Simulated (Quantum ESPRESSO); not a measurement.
# Zone-centre vibrations of WN₂

WN₂ (space group P6̄m2, No. 187), with a = 2.874 Å and c = 3.869 Å. The modes were computed with LDA in Quantum ESPRESSO (a plane-wave cutoff of 980 eV and 9 × 9 × 6 k-points), at the computed lattice constants. Each line is drawn with a width of 8 cm⁻¹, chosen for the plot; the lines are those of transverse modes, and the longitudinal ones of polar modes lie higher.

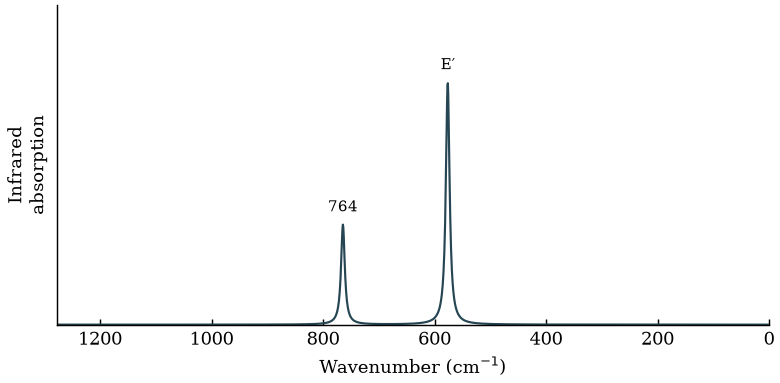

Of the 9 modes at the zone centre three are acoustic. The other 6 lie at four frequencies. The strongest infrared line is the E′ one at 576.4 cm⁻¹.

| frequency (cm⁻¹) | modes | infrared (strongest = 100) |
| --- | --- | --- |
| 576.4 | 2 | 100 |
| 649.7 | 2 | 0 |
| 764.4 | 1 | 41 |
| 1123.3 | 1 | 0 |

The structure is taken as given: this run doesn't tell whether it is the form that the compound takes at room conditions.

Measured cost of this study's runs, whether or not they are used above (LDA, WN2, 3 atoms, k-mesh 9×9×6, cutoff 72 Ry), on shared hosts:

| program | run | hardware | wall time |
| --- | --- | --- | --- |
| Quantum ESPRESSO's pw.x | SCF | 4 MPI ranks of Arm Neoverse V2 | 8 s |
| Quantum ESPRESSO's ph.x | phonons by linear response | 4 MPI ranks of Arm Neoverse V2 | 2.6 min |
| Quantum ESPRESSO's dynmat.x | zone-centre modes, IR and Raman | 1 thread of Arm Neoverse V2 | 0.47 s |

Each time is that of one step. Some steps read the files of earlier runs, which need not all be listed here.

[This study's Quantum ESPRESSO runs used version 7.5.]
